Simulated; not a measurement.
# EuZnGe: how its magnetic order melts

EuZnGe (space group P6₃/mmc, No. 194), a = 4.280 Å and c = 8.662 Å. Exchange couplings were computed with PBE+U (a plane-wave cutoff of 420 eV and 8 × 8 × 4 k-points), with U = 6 eV on Eu f, in the ferromagnetic state. A classical Heisenberg model with these couplings (pairs out to 11.4 Å, 800 spins in a periodic cell) was then sampled by Monte Carlo. The order parameter is 1 when all spins follow the pattern of the state that the couplings come from.

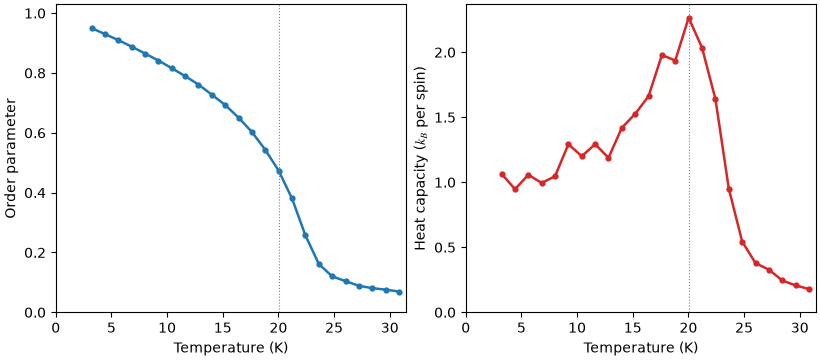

The heat capacity is highest at 20 K, and the order parameter falls through one half at 20 K. Mean-field theory with the same couplings gives 27 K, 34 % more: it leaves out fluctuations, and the small cell moves the peak down by a few per cent too. Above the transition the order parameter doesn't drop to zero, because the cell holds only 800 spins. Whether the real crystal orders in this way isn't compared here. The cell is a computed one from the Materials Project, not a measured one.

The run (SCF, exchange couplings and bands, from a saved state, PBE+U, spin-polarised, EuZnGe, 6 atoms, k-mesh 8×8×4, cutoff 420 eV) took 3.9 min on 4 threads of Intel Xeon 6975P-C (Granite Rapids), shared host. The earlier runs whose files it reads are not counted.
